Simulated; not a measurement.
# ZrS2: an energy map of one atom

This session takes ZrS2 and sets out to map the energy of atom 2 (S) over a plane.

Program: an electronic-structure code. Level of theory: DFT PBE, scalar-relativistic, plane waves, PAW. These are calculated values, not measurements.

**1. The starting structure**

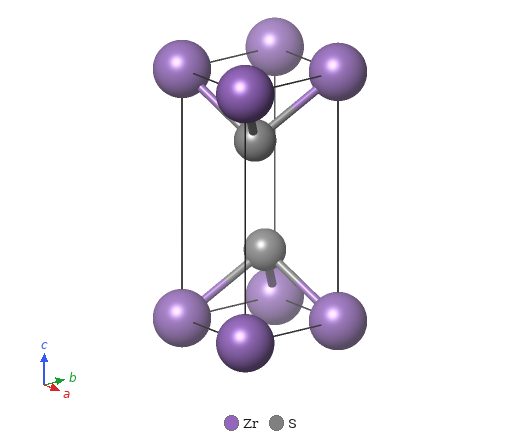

Start, viewed slightly off an axis; zirconium purple, sulfur grey. Atoms on the faces are drawn again on the opposite ones.

Structure file:

```cif
data_structure
_symmetry_space_group_name_H-M 'P 1'
_symmetry_Int_Tables_number 1
_cell_length_a 3.6300
_cell_length_b 3.6300
_cell_length_c 5.8500
_cell_angle_alpha 90.000
_cell_angle_beta 90.000
_cell_angle_gamma 120.000
_cell_volume 66.76
loop_
_atom_site_label
_atom_site_type_symbol
_atom_site_fract_x
_atom_site_fract_y
_atom_site_fract_z
_atom_site_occupancy
Zr1 Zr 0.00000 0.00000 0.00000 1
S1 S 0.33333 0.66667 0.24920 1
S2 S 0.66667 0.33333 0.75080 1
```

The cell is taken as given, not relaxed at this level.

**2. Zero of energy**

The reference gives a free energy of -5992.5984 eV, pressure 3.00 GPa, largest force 0.094 eV/Å and gap on the mesh 0.80 eV. It was computed beforehand with the settings of the runs below.

**3. Next: an energy map of one atom**

Atom 2 (S) is moved by p along (1.000, 0.000, 0.000) and q along (0.000, 0.000, 1.000) (Å), all else fixed; its images in the other cells move with it. Points alike by symmetry are run once.

**4. Point p = -0.300, q = -0.300**

input.yaml reads:

```yaml
crystal:
  lattice:
    - [3.6299990406, 0.0, 0.0]
    - [-1.8149995203, 3.1436713848, 0.0]
    - [0.0, 0.0, 5.85]
  atoms:
    - { symbol: Zr, position: [0.0, 0.0, 0.0] }
    - { symbol: S, position: [0.2506886834, 0.6666666667, 0.1979179487] }
    - { symbol: S, position: [0.6666666667, 0.3333333333, 0.7508] }
basis:
  ecutwfc: 420
kpoints:
  mp_grid: { grid: [12, 12, 6] }
hamiltonian:
  xc: pbe
scf:
  occupations: { method: gaussian, width: 0.05 }
output:
  forces: true
  stress: true
  eigenvalues: true
```

On the command line:

```
> dft run input.yaml --threads 1 --pin off --max-ram 2560MiB --backend cpu --events-out ev --progress --plain --runs-dir out
```

Standard output (excerpt; [...] marks lines left out):

```text
Warning: RAYON_NUM_THREADS=1 ignored (pool sized by the plan → 1); use --threads N
[...]
Pseudopotentials: kind: paw
Pseudopotential: Zr, paw, valence charge 12, recommended cutoff 420 eV (normal), Zr.paw
Pseudopotential: S, paw, valence charge 6, recommended cutoff 420 eV (normal), S.paw
Functional definition: PBE
[...]
Crystal: 3 atoms, lattice volume = 66.757 Å³
Basis set: ecut = 420 eV, 1303 PW (Γ), exchange–correlation on 50×50×80 points (8 copies of the dense FFT grid, shifted against one another)
Bands: 16, of which v1, the nominal top of the filled ones, is band 12 counted from 1 (11 counted from 0)
Symmetry: 1 space group operations
Space group: P1 (ITA 1), of the structure as read, at distance tolerance 4.1e-5 Å
k-points: 436 of 864 (time reversal used)
[...]
SCF iter   1: F=—  HF=-5991.593308 eV  |F-HF|=—  |Δ(HF+E_count)|=         —  Δρ=2.44e-3  dr2=2.18e-3  ethr=1.77e-3  ⟨swp⟩=6.0  Hψ=39668  notcnv=0
[...]
SCF iter   7: F=-5991.591720 eV  HF=-5991.591720 eV  |F-HF|=4.62e-9  |Δ(HF+E_count)|=   3.17e-8  Δρ=1.89e-6  dr2=2.56e-9  ethr=4.17e-10  ⟨swp⟩=5.0  Hψ=24876  notcnv=0
[...]
SCF converged after 7 iterations
Free energy (F): -5991.591720 eV
[...]
E sigma→0 (E₀):  -5991.591720 eV
Fermi energy:    7.809036 eV
[...]
--- Forces (eV/Å), atoms counted from 1 ---
  atom   1  Zr    -2.57489603     1.27487168    -3.61412916
  atom   2  S      3.55674131    -1.28558033     4.47795151
  atom   3  S     -0.98183550     0.01070944    -0.86384411
[...]
--- Stress (GPa, compression-positive) ---
       16.998133      -9.039617      13.227430
       -9.039617      15.773536      -3.641357
       13.227431      -3.641357      16.317460
  P = ⅓ Tr σ = 16.3630 GPa (163.630 kbar)
--- Band table (eV; the first three rows and the last of 436) ---
  k-point 0: bands = ["-41.3334", "-19.5782", "-19.3911", "-19.2994", "-5.9108", "-3.9075", "2.5972", "3.5335", "3.7879", "6.7294", "7.0173", "7.3288", "8.7198", "9.2996", "10.2890", "12.1144"]
[...]
```

It took 50 s on 1 thread of Intel Xeon Platinum 8259CL at 2.50GHz (Skylake/Cascade Lake), shared host; peak memory 0.8 GiB.

**5. At p = -0.300, q = 0.000**

input.yaml: that of step 4 with these lines changed.

```diff
@@ -7,3 +7,3 @@
     - { symbol: Zr, position: [0.0, 0.0, 0.0] }
-    - { symbol: S, position: [0.2506886834, 0.6666666667, 0.1979179487] }
+    - { symbol: S, position: [0.2506886834, 0.6666666667, 0.2492] }
     - { symbol: S, position: [0.6666666667, 0.3333333333, 0.7508] }
```

On the command line:

```
> dft run input.yaml --threads 1 --pin off --max-ram 2560MiB --backend cpu --events-out ev --progress --plain --runs-dir out
```

Standard output (excerpt; [...] marks lines left out):

```text
Warning: RAYON_NUM_THREADS=1 ignored (pool sized by the plan → 1); use --threads N
[...]
[... 4 set-up lines as earlier in the session ...]
[...]
Crystal: 3 atoms, lattice volume = 66.757 Å³
Basis set: ecut = 420 eV, 1303 PW (Γ), exchange–correlation on 50×50×80 points (8 copies of the dense FFT grid, shifted against one another)
Bands: 16, of which v1, the nominal top of the filled ones, is band 12 counted from 1 (11 counted from 0)
[... 2 set-up lines as earlier in the session ...]
k-points: 436 of 864 (time reversal used)
[...]
SCF iter   1: F=—  HF=-5992.385618 eV  |F-HF|=—  |Δ(HF+E_count)|=         —  Δρ=1.59e-3  dr2=1.29e-3  ethr=1.77e-3  ⟨swp⟩=5.5  Hψ=39040  notcnv=0
[...]
SCF iter   6: F=-5992.384974 eV  HF=-5992.384974 eV  |F-HF|=1.98e-8  |Δ(HF+E_count)|=   1.52e-7  Δρ=7.47e-6  dr2=8.26e-8  ethr=4.17e-10  ⟨swp⟩=4.1  Hψ=24801  notcnv=0
[...]
SCF converged after 6 iterations
Free energy (F): -5992.384974 eV
[...]
E sigma→0 (E₀):  -5992.384974 eV
Fermi energy:    7.765790 eV
[...]
--- Forces (eV/Å), atoms counted from 1 ---
  atom   1  Zr    -0.67049669     0.47438251    -0.73442587
  atom   2  S      1.46263548    -0.50915546     0.85773211
  atom   3  S     -0.79216009     0.03477972    -0.12332826
[...]
--- Stress (GPa, compression-positive) ---
        4.803086      -2.907444       7.616761
       -2.907444       4.167078      -1.966156
        7.616761      -1.966156       5.530994
  P = ⅓ Tr σ = 4.8337 GPa (48.337 kbar)
--- Band table (eV; the first three rows and the last of 436) ---
  k-point 0: bands = ["-41.5146", "-19.6203", "-19.4548", "-19.4471", "-5.4832", "-3.9214", "2.7586", "4.4459", "4.6814", "6.9480", "7.1436", "7.4021", "8.9838", "9.2856", "9.6945", "11.6369"]
[...]
```

Run time: 45 s. Hardware: 1 thread of Intel Xeon Platinum 8259CL at 2.50GHz (Skylake/Cascade Lake), shared host; peak memory 0.8 GiB.

**6. At p = -0.300, q = 0.300**

input.yaml: that of step 5 with these lines changed.

```diff
@@ -7,3 +7,3 @@
     - { symbol: Zr, position: [0.0, 0.0, 0.0] }
-    - { symbol: S, position: [0.2506886834, 0.6666666667, 0.2492] }
+    - { symbol: S, position: [0.2506886834, 0.6666666667, 0.3004820513] }
     - { symbol: S, position: [0.6666666667, 0.3333333333, 0.7508] }
@@ -21 +21,5 @@
   eigenvalues: true
+  write_density: true
+  write_potential: true
+  elf: true
+  volumetric_format: npy
```

On the command line:

```
> dft run input.yaml --threads 1 --pin off --max-ram 2560MiB --backend cpu --events-out ev --progress --plain --runs-dir out
```

Standard output (excerpt; [...] marks lines left out):

```text
[...]
SCF converged after 6 iterations
Free energy (F): -5992.174285 eV
[...]
E sigma→0 (E₀):  -5992.174285 eV
Fermi energy:    7.917482 eV
[...]
--- Forces (eV/Å), atoms counted from 1 ---
  atom   1  Zr     0.20722675     0.05436233     1.59338092
  atom   2  S      0.37684581    -0.10140879    -2.09845467
  atom   3  S     -0.58407850     0.04704846     0.50503872
[...]
--- Stress (GPa, compression-positive) ---
       -1.042762       0.315880       3.001604
        0.315880      -1.255207      -0.698146
        3.001604      -0.698146      -6.516275
  P = ⅓ Tr σ = -2.9381 GPa (-29.381 kbar)
--- Band table (eV; the first three rows and the last of 436) ---
  k-point 0: bands = ["-41.6451", "-19.6577", "-19.5622", "-19.5268", "-5.3501", "-3.6953", "2.7993", "4.9891", "5.0542", "7.3294", "7.5463", "7.7122", "9.1191", "9.2713", "9.4831", "11.2376"]
[...]
```

Wall time 60 s (1 thread of Intel Xeon Platinum 8259CL at 2.50GHz (Skylake/Cascade Lake), shared host); peak memory 0.78 GiB.

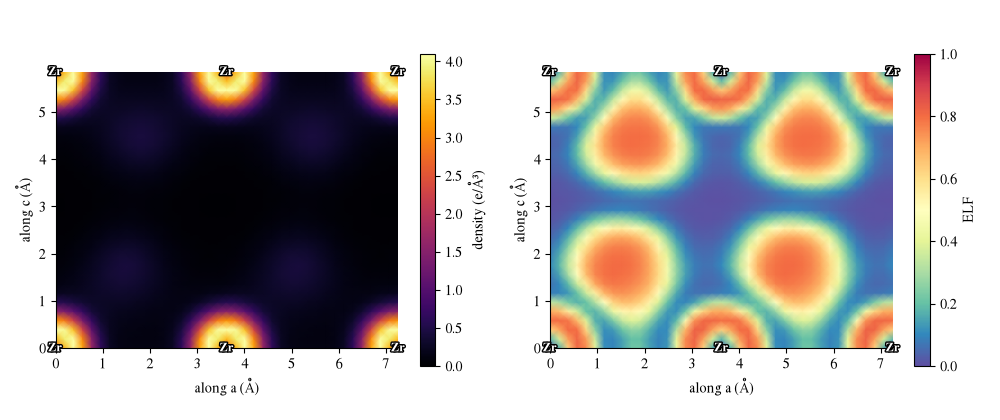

Density (left) and ELF (right) in a lattice plane of the grid's cell (edges 3.63 and 5.85 Å, at 0.000 of the third edge), which holds Zr. Only atoms in the plane are labelled. Both are smooth fields of the valence electrons: close to the nuclei they are not physical.

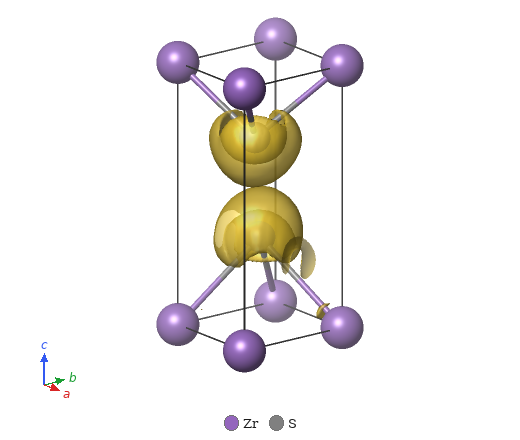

Surface of ELF = 0.84, drawn in one cell.

Outside the cores ELF peaks at 0.92 beside S, off the lines to its neighbours, 0.8 Å from S; 0.90 in the shell around S, 0.8 Å from S.

**7. At p = 0.000, q = -0.300**

input.yaml: that of step 6 with these lines changed.

```diff
@@ -7,3 +7,3 @@
     - { symbol: Zr, position: [0.0, 0.0, 0.0] }
-    - { symbol: S, position: [0.2506886834, 0.6666666667, 0.3004820513] }
+    - { symbol: S, position: [0.3333333333, 0.6666666667, 0.1979179487] }
     - { symbol: S, position: [0.6666666667, 0.3333333333, 0.7508] }
@@ -21,5 +21 @@
   eigenvalues: true
-  write_density: true
-  write_potential: true
-  elf: true
-  volumetric_format: npy
```

On the command line:

```
> dft run input.yaml --threads 1 --pin off --max-ram 2560MiB --backend cpu --events-out ev --progress --plain --runs-dir out
```

Standard output (excerpt; [...] marks lines left out):

```text
Warning: RAYON_NUM_THREADS=1 ignored (pool sized by the plan → 1); use --threads N
[...]
[... 4 set-up lines as earlier in the session ...]
[...]
Crystal: 3 atoms, lattice volume = 66.757 Å³
Basis set: ecut = 420 eV, 1303 PW (Γ), exchange–correlation on 50×50×80 points (8 copies of the dense FFT grid, shifted against one another)
Bands: 16, of which v1, the nominal top of the filled ones, is band 12 counted from 1 (11 counted from 0)
Symmetry: 6 space group operations
Space group: P3m1 (ITA 156), of the structure as read, at distance tolerance 4.1e-5 Å
k-points: 100 of 864 (time reversal used)
[...]
SCF iter   1: F=—  HF=-5992.115055 eV  |F-HF|=—  |Δ(HF+E_count)|=         —  Δρ=2.08e-3  dr2=2.71e-3  ethr=1.77e-3  ⟨swp⟩=5.9  Hψ=9049  notcnv=0
[...]
SCF iter   6: F=-5992.113493 eV  HF=-5992.113493 eV  |F-HF|=1.46e-8  |Δ(HF+E_count)|=   2.08e-7  Δρ=2.97e-6  dr2=8.41e-9  ethr=4.17e-10  ⟨swp⟩=5.9  Hψ=7009  notcnv=0
[...]
SCF converged after 6 iterations
Free energy (F): -5992.113493 eV
[...]
E sigma→0 (E₀):  -5992.113493 eV
Fermi energy:    7.920798 eV
[...]
--- Forces (eV/Å), atoms counted from 1 ---
  atom   1  Zr     0.00000000    -0.00000000    -2.33802494
  atom   2  S      0.00000000    -0.00000000     3.17814568
  atom   3  S      0.00000000     0.00000000    -0.84005521
[...]
--- Stress (GPa, compression-positive) ---
       13.329485      -0.000000      -0.000000
        0.000000      13.329485       0.000000
        0.000000       0.000000      12.622099
  P = ⅓ Tr σ = 13.0937 GPa (130.937 kbar)
--- Band table (eV; the first three rows and the last of 100) ---
  k-point 0: bands = ["-41.4049", "-19.5567", "-19.4029", "-19.4029", "-5.9087", "-3.9258", "2.6690", "3.6154", "3.6154", "7.0806", "7.2150", "7.2150", "8.7397", "8.7397", "10.2759", "13.0414"]
[...]
```

Run time: 9.6 s. Hardware: 1 thread of Intel Xeon Platinum 8259CL at 2.50GHz (Skylake/Cascade Lake), shared host; peak memory 0.46 GiB.

**8. p = 0.000, q = 0.300**

input.yaml: that of step 7 with these lines changed.

```diff
@@ -7,3 +7,3 @@
     - { symbol: Zr, position: [0.0, 0.0, 0.0] }
-    - { symbol: S, position: [0.3333333333, 0.6666666667, 0.1979179487] }
+    - { symbol: S, position: [0.3333333333, 0.6666666667, 0.3004820513] }
     - { symbol: S, position: [0.6666666667, 0.3333333333, 0.7508] }
```

On the command line:

```
> dft run input.yaml --threads 1 --pin off --max-ram 2560MiB --backend cpu --events-out ev --progress --plain --runs-dir out
```

Standard output (excerpt; [...] marks lines left out):

```text
[...]
SCF converged after 6 iterations
Free energy (F): -5992.224659 eV
[...]
E sigma→0 (E₀):  -5992.224659 eV
Fermi energy:    7.878147 eV
[...]
--- Forces (eV/Å), atoms counted from 1 ---
  atom   1  Zr     0.00000000     0.00000000     1.91226222
  atom   2  S     -0.00000000    -0.00000000    -2.45139372
  atom   3  S      0.00000000     0.00000000     0.53912436
[...]
--- Stress (GPa, compression-positive) ---
       -1.606494       0.000000      -0.000000
        0.000000      -1.606494      -0.000000
       -0.000000      -0.000000      -8.445058
  P = ⅓ Tr σ = -3.8860 GPa (-38.860 kbar)
--- Band table (eV; the first three rows and the last of 100) ---
  k-point 0: bands = ["-41.7075", "-19.7104", "-19.5945", "-19.5945", "-5.3504", "-3.6787", "2.8066", "4.9849", "4.9849", "7.5475", "7.7108", "7.7108", "9.0517", "9.0517", "9.3588", "11.6050"]
[...]
```

Wall time 9.8 s (1 thread of Intel Xeon Platinum 8259CL at 2.50GHz (Skylake/Cascade Lake), shared host); peak memory 0.47 GiB.

**9. p = -0.300, q = -0.150**

input.yaml: that of step 8 with these lines changed.

```diff
@@ -7,3 +7,3 @@
     - { symbol: Zr, position: [0.0, 0.0, 0.0] }
-    - { symbol: S, position: [0.3333333333, 0.6666666667, 0.3004820513] }
+    - { symbol: S, position: [0.2506886834, 0.6666666667, 0.2235589744] }
     - { symbol: S, position: [0.6666666667, 0.3333333333, 0.7508] }
```

On the command line:

```
> dft run input.yaml --threads 1 --pin off --max-ram 2560MiB --backend cpu --events-out ev --progress --plain --runs-dir out
```

Standard output (excerpt; [...] marks lines left out):

```text
[...]
SCF converged after 7 iterations
Free energy (F): -5992.124857 eV
[...]
E sigma→0 (E₀):  -5992.124857 eV
Fermi energy:    7.762243 eV
[...]
--- Forces (eV/Å), atoms counted from 1 ---
  atom   1  Zr    -1.47676318     0.82243587    -2.14808018
  atom   2  S      2.36779416    -0.84724502     2.63195596
  atom   3  S     -0.89102263     0.02480810    -0.48387223
[...]
--- Stress (GPa, compression-positive) ---
       10.015477      -5.563494      10.390911
       -5.563494       9.093898      -2.791710
       10.390912      -2.791710      11.365316
  P = ⅓ Tr σ = 10.1582 GPa (101.582 kbar)
--- Band table (eV; the first three rows and the last of 436) ---
  k-point 0: bands = ["-41.4283", "-19.5947", "-19.4217", "-19.3765", "-5.6696", "-3.9385", "2.6901", "4.0066", "4.2889", "6.8372", "7.0252", "7.3380", "8.8666", "9.2897", "9.9561", "11.8702"]
[...]
```

It took 48 s on 1 thread of Intel Xeon Platinum 8259CL at 2.50GHz (Skylake/Cascade Lake), shared host; peak memory 0.8 GiB.

**10. Point p = -0.300, q = 0.150**

input.yaml: that of step 9 with these lines changed.

```diff
@@ -7,3 +7,3 @@
     - { symbol: Zr, position: [0.0, 0.0, 0.0] }
-    - { symbol: S, position: [0.2506886834, 0.6666666667, 0.2235589744] }
+    - { symbol: S, position: [0.2506886834, 0.6666666667, 0.2748410256] }
     - { symbol: S, position: [0.6666666667, 0.3333333333, 0.7508] }
```

On the command line:

```
> dft run input.yaml --threads 1 --pin off --max-ram 2560MiB --backend cpu --events-out ev --progress --plain --runs-dir out
```

Standard output (excerpt; [...] marks lines left out):

```text
[...]
SCF converged after 6 iterations
Free energy (F): -5992.390888 eV
[...]
E sigma→0 (E₀):  -5992.390888 eV
Fermi energy:    7.801776 eV
[...]
--- Forces (eV/Å), atoms counted from 1 ---
  atom   1  Zr    -0.12548335     0.22289401     0.53456724
  atom   2  S      0.81369008    -0.26467381    -0.74346205
  atom   3  S     -0.68822463     0.04178407     0.20885008
[...]
--- Stress (GPa, compression-positive) ---
        1.202880      -0.986128       5.112472
       -0.986128       0.807403      -1.251465
        5.112472      -1.251464      -0.629156
  P = ⅓ Tr σ = 0.4604 GPa (4.604 kbar)
--- Band table (eV; the first three rows and the last of 436) ---
  k-point 0: bands = ["-41.5877", "-19.6420", "-19.5120", "-19.4894", "-5.3765", "-3.8379", "2.7930", "4.7841", "4.9311", "7.1066", "7.3750", "7.4918", "9.0674", "9.2732", "9.5449", "11.4236"]
[...]
```

Wall time 42 s (1 thread of Intel Xeon Platinum 8259CL at 2.50GHz (Skylake/Cascade Lake), shared host); peak memory 0.79 GiB.

**11. p = -0.150, q = -0.300**

input.yaml: that of step 10 with these lines changed.

```diff
@@ -7,3 +7,3 @@
     - { symbol: Zr, position: [0.0, 0.0, 0.0] }
-    - { symbol: S, position: [0.2506886834, 0.6666666667, 0.2748410256] }
+    - { symbol: S, position: [0.2920110084, 0.6666666667, 0.1979179487] }
     - { symbol: S, position: [0.6666666667, 0.3333333333, 0.7508] }
```

On the command line:

```
> dft run input.yaml --threads 1 --pin off --max-ram 2560MiB --backend cpu --events-out ev --progress --plain --runs-dir out
```

Standard output (excerpt; [...] marks lines left out):

```text
Warning: RAYON_NUM_THREADS=1 ignored (pool sized by the plan → 1); use --threads N
[...]
[... 4 set-up lines as earlier in the session ...]
[...]
Crystal: 3 atoms, lattice volume = 66.757 Å³
Basis set: ecut = 420 eV, 1303 PW (Γ), exchange–correlation on 50×50×80 points (8 copies of the dense FFT grid, shifted against one another)
Bands: 16, of which v1, the nominal top of the filled ones, is band 12 counted from 1 (11 counted from 0)
[... 2 set-up lines as earlier in the session ...]
k-points: 436 of 864 (time reversal used)
[...]
SCF iter   1: F=—  HF=-5991.986923 eV  |F-HF|=—  |Δ(HF+E_count)|=         —  Δρ=2.17e-3  dr2=2.42e-3  ethr=1.77e-3  ⟨swp⟩=5.9  Hψ=39476  notcnv=0
[...]
SCF iter   6: F=-5991.985371 eV  HF=-5991.985371 eV  |F-HF|=4.42e-8  |Δ(HF+E_count)|=   2.05e-7  Δρ=7.46e-6  dr2=8.75e-8  ethr=4.17e-10  ⟨swp⟩=6.0  Hψ=33648  notcnv=0
[...]
SCF converged after 6 iterations
Free energy (F): -5991.985371 eV
[...]
E sigma→0 (E₀):  -5991.985371 eV
Fermi energy:    7.845494 eV
[...]
--- Forces (eV/Å), atoms counted from 1 ---
  atom   1  Zr    -1.21180336     0.31208254    -2.65036295
  atom   2  S      1.71914102    -0.31564609     3.49653816
  atom   3  S     -0.50733206     0.00356324    -0.84599118
[...]
--- Stress (GPa, compression-positive) ---
       14.300893      -4.344153       6.504100
       -4.344153      13.905541      -0.898358
        6.504100      -0.898358      13.526887
  P = ⅓ Tr σ = 13.9111 GPa (139.111 kbar)
--- Band table (eV; the first three rows and the last of 436) ---
  k-point 0: bands = ["-41.3868", "-19.5567", "-19.4182", "-19.3635", "-5.9102", "-3.9216", "2.6514", "3.5634", "3.6888", "6.9680", "7.1520", "7.2694", "8.6589", "8.9690", "10.2801", "12.5789"]
[...]
```

Run time: 46 s. Hardware: 1 thread of Intel Xeon Platinum 8259CL at 2.50GHz (Skylake/Cascade Lake), shared host; peak memory 0.79 GiB.

**12. Point p = -0.150, q = 0.000**

input.yaml: that of step 11 with these lines changed.

```diff
@@ -7,3 +7,3 @@
     - { symbol: Zr, position: [0.0, 0.0, 0.0] }
-    - { symbol: S, position: [0.2920110084, 0.6666666667, 0.1979179487] }
+    - { symbol: S, position: [0.2920110084, 0.6666666667, 0.2492] }
     - { symbol: S, position: [0.6666666667, 0.3333333333, 0.7508] }
```

On the command line:

```
> dft run input.yaml --threads 1 --pin off --max-ram 2560MiB --backend cpu --events-out ev --progress --plain --runs-dir out
```

Standard output (excerpt; [...] marks lines left out):

```text
[...]
SCF converged after 6 iterations
Free energy (F): -5992.546228 eV
[...]
E sigma→0 (E₀):  -5992.546228 eV
Fermi energy:    7.752936 eV
[...]
--- Forces (eV/Å), atoms counted from 1 ---
  atom   1  Zr    -0.28530979     0.11565002    -0.18139467
  atom   2  S      0.70123980    -0.12540805     0.28367058
  atom   3  S     -0.41592567     0.00975752    -0.10220234
[...]
--- Stress (GPa, compression-positive) ---
        3.608868      -1.372840       3.777403
       -1.372840       3.415951      -0.489152
        3.777403      -0.489152       3.362546
  P = ⅓ Tr σ = 3.4625 GPa (34.625 kbar)
--- Band table (eV; the first three rows and the last of 436) ---
  k-point 0: bands = ["-41.5658", "-19.6520", "-19.4881", "-19.4853", "-5.4733", "-3.9272", "2.7777", "4.4857", "4.6028", "7.1529", "7.2462", "7.3818", "8.9002", "9.0632", "9.6420", "11.9651"]
[...]
```

It took 48 s on 1 thread of Intel Xeon Platinum 8259CL at 2.50GHz (Skylake/Cascade Lake), shared host; peak memory 0.76 GiB.

**13. Point p = -0.150, q = 0.300**

input.yaml: that of step 12 with these lines changed.

```diff
@@ -7,3 +7,3 @@
     - { symbol: Zr, position: [0.0, 0.0, 0.0] }
-    - { symbol: S, position: [0.2920110084, 0.6666666667, 0.2492] }
+    - { symbol: S, position: [0.2920110084, 0.6666666667, 0.3004820513] }
     - { symbol: S, position: [0.6666666667, 0.3333333333, 0.7508] }
```

On the command line:

```
> dft run input.yaml --threads 1 --pin off --max-ram 2560MiB --backend cpu --events-out ev --progress --plain --runs-dir out
```

Standard output (excerpt; [...] marks lines left out):

```text
[...]
SCF converged after 6 iterations
Free energy (F): -5992.213314 eV
[...]
E sigma→0 (E₀):  -5992.213314 eV
Fermi energy:    7.906187 eV
[...]
--- Forces (eV/Å), atoms counted from 1 ---
  atom   1  Zr     0.15292806     0.00934105     1.83307177
  atom   2  S      0.15728075    -0.02300223    -2.36182465
  atom   3  S     -0.31021419     0.01366223     0.52873883
[...]
--- Stress (GPa, compression-positive) ---
       -1.475364       0.228926       1.449416
        0.228926      -1.520986      -0.170107
        1.449416      -0.170107      -7.951152
  P = ⅓ Tr σ = -3.6492 GPa (-36.492 kbar)
--- Band table (eV; the first three rows and the last of 436) ---
  k-point 0: bands = ["-41.6910", "-19.6962", "-19.5911", "-19.5713", "-5.3499", "-3.6838", "2.8049", "4.9793", "5.0100", "7.5171", "7.5978", "7.7468", "9.0459", "9.1488", "9.3839", "11.4252"]
[...]
```

Run time: 51 s. Hardware: 1 thread of Intel Xeon Platinum 8259CL at 2.50GHz (Skylake/Cascade Lake), shared host; peak memory 0.79 GiB.

(Part 1 of 2 ends here.)
